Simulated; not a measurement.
# Mg2Ge (Fm-3m): heat capacity C_V against temperature, fitted and tested on a withheld row

The database entry behind the starting cell differs from later determinations by our own check (0.1 to 0.3 % short, probably kX units), so it need not match the best structure at ambient conditions.

System: Mg2Ge (Fm-3m), 2 Mg and 1 Ge in the cell. Cell as run: a = 4.500, b = 4.500, c = 4.500 Å, angles 60.0, 60.0, 60.0°, 3 atoms. From the study “Mg2Ge (Fm-3m): from the cell to its phonons”.

Method: DFT PBEsol, scalar-relativistic, plane waves, PAW; PAW set soft_1. Settings shared by all rows: cutoff 420 eV, 12×12×12 k-mesh, 4×4×4 q-mesh, Gaussian occupations, smearing width 0.01 eV, PAW set soft 1. The program's warnings: phonon interpolation lacks quadrupole term. Without the field, the optical modes at Γ span 216 to 255 cm⁻¹. These are harmonic frequencies at zero temperature: anharmonic shifts, linewidths and thermal expansion are left out.

Harmonic thermodynamic functions per atom, from the density of states. Interpolated from a 4×4×4 q mesh.

The table, with one value held back:

```
temperature (K)  heat capacity C_V (J/mol-atom/K)
              0                              0.00
             50                              5.09
            100                             14.08
            200                             21.17
            300                             23.14
            400                             23.90
            500                             24.27
            600                             24.47
            700                                 ?
            800                             24.68
            900                             24.73
           1000                             24.77
```

**Question.** Choose a law, fit it, and give the withheld heat capacity C_V (temperature = 700 K).

**Law.** At high temperature the harmonic heat capacity approaches 3R as C_V = 3R (1 − Θ²/20T² + b/T⁴), a parabola in 1/T², with Θ the second-moment Debye temperature. Only rows above 0.85 × 3R are used. In symbols, C_V = c0 + c1 w + c2 w², w = 10⁴/T², with heat capacity C_V in J/mol-atom/K.

**Fit.** Least squares on 7 rows gives c0 = 24.943, c1 = -17.2279 and c2 = 8.9893.

```
temperature (K)         w  computed     fit  computed − fit
            300   0.11111     23.14  23.140           0.000
            400    0.0625     23.90  23.901          -0.001
            500      0.04     24.27  24.268           0.002
            600  0.027778     24.47  24.471          -0.001
            800  0.015625     24.68  24.676           0.004
            900  0.012346     24.73  24.732          -0.002
           1000      0.01     24.77  24.772          -0.002
```

The intercept, 24.94, stands against 3R = 24.94 J/(mol K). From the linear term, Θ = √(−20 × 10⁴ c1 / c0) = 372 K.

**Prediction.** At temperature = 700 K, w = 0.020408, so the law predicts 24.595 J/mol-atom/K. The computed value is 24.59 J/mol-atom/K, within one unit of its last digit of the prediction. The row lies between fitted rows, so this is an interpolation. The miss is of the size of the rounding of the printed values.

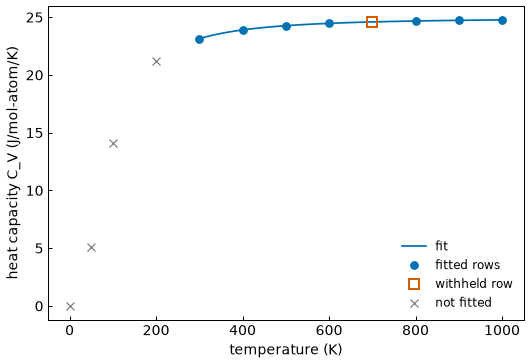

The rows, the fitted law and the withheld row.

Run time: 8.6 min on 4 threads of Arm Neoverse V2, shared host (DFPT phonons, PBEsol, Mg2Ge, 3 atoms, k-mesh 12×12×12, cutoff 420 eV, q-mesh 4×4×4).

[Logs are printed without paths, hosts, clocks, repeated set-up lines and the standing remarks that a program may print on its own settings, such as how far it seeks lower states.]

[Hosts, paths, dates, database ids (printed as entryN), source tags and the programs' standing remarks are cut or masked in the printed files.]
